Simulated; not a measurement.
# Infrared and Raman spectrum of AlN from first principles

AlN, hexagonal, space group P6₃mc (No. 186); a = 3.089 Å and c = 4.943 Å. The modes were computed with LDA by linear response (a plane-wave cutoff of 420 eV and 9 × 9 × 6 k-points), at the computed lattice constants. Each line is drawn with a width of 6 cm⁻¹, chosen for the plot; the lines are those of transverse modes, and the longitudinal ones of polar modes lie higher.

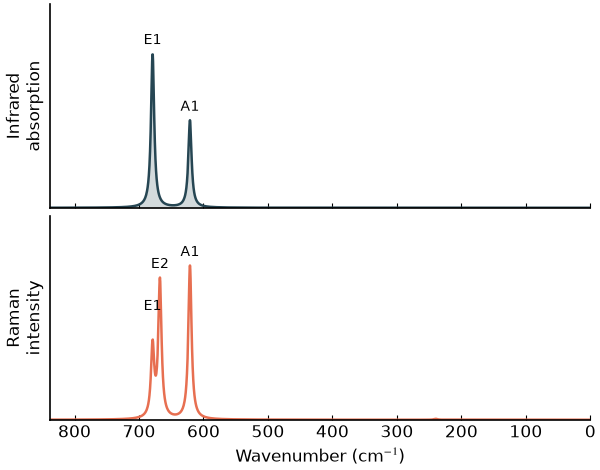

Of the 12 modes at the zone centre three are acoustic. The other 9 lie at six frequencies. The strongest infrared line is the E1 one at 678.9 cm⁻¹. In the Raman spectrum the A1 mode at 620.9 cm⁻¹ is the strongest. The crystal lacks a centre of inversion, which lets modes appear in both spectra: 621 and 679 cm⁻¹. The modes at 554 and 730 cm⁻¹ have next to no strength in either spectrum.

| frequency (cm⁻¹) | modes | infrared (strongest = 100) | Raman (strongest = 100) |
| --- | --- | --- | --- |
| 239.5 | 2 | 0 | 0.6 |
| 553.6 | 1 | 0 | 0 |
| 620.9 | 1 | 57 | 100 |
| 667.5 | 2 | 0 | 89 |
| 678.9 | 2 | 100 | 46 |
| 729.8 | 1 | 0 | 0 |

Cost of the run (DFPT phonons and Raman tensors, LDA, AlN, 4 atoms, k-mesh 9×9×6, cutoff 420 eV): 52 s of wall time on 8 threads of AMD EPYC 7B13 (Zen 3), shared host.
